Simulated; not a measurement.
# Vibrational modes of ScB₂

ScB₂ in the hexagonal space group P6/mmm, with a = 3.126 Å and c = 3.483 Å. Drawn are three of the zone-centre modes. The arrows give direction and relative size of each atom's displacement. Modes computed with PBEsol by linear response on a 3 × 3 × 3 mesh of wavevectors (a plane-wave cutoff of 420 eV and 15 × 15 × 12 k-points), at the computed lattice constants.

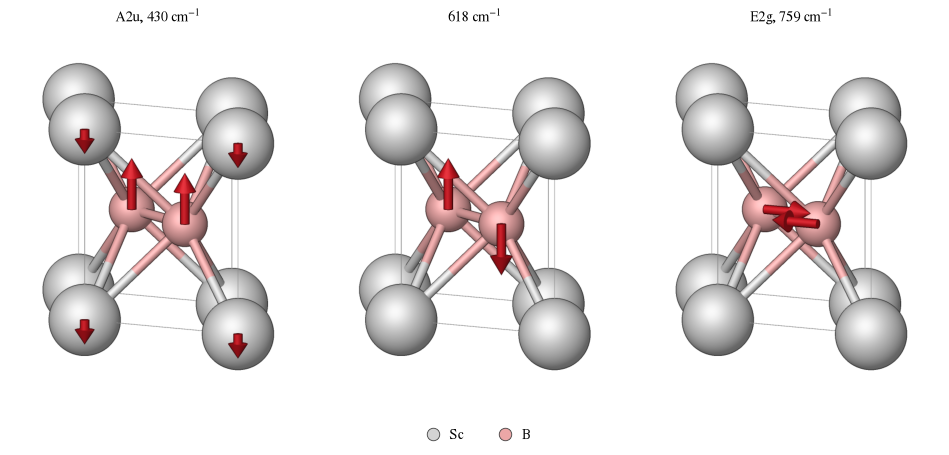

- The A2u mode at 430 cm⁻¹: B has 68 % of the kinetic energy.
- The mode at 618 cm⁻¹: the Sc atom stays at rest and the B atoms move.
- The E2g mode at 759 cm⁻¹ is twofold, so the motion can also point elsewhere; in it the Sc atom stays at rest and the B atoms move.

Run time: 3.3 min on 2 threads of Intel Xeon 6975P-C (Granite Rapids), shared host (DFPT phonons, PBEsol, ScB2, 3 atoms, k-mesh 15×15×12, cutoff 420 eV, q-mesh 3×3×3).
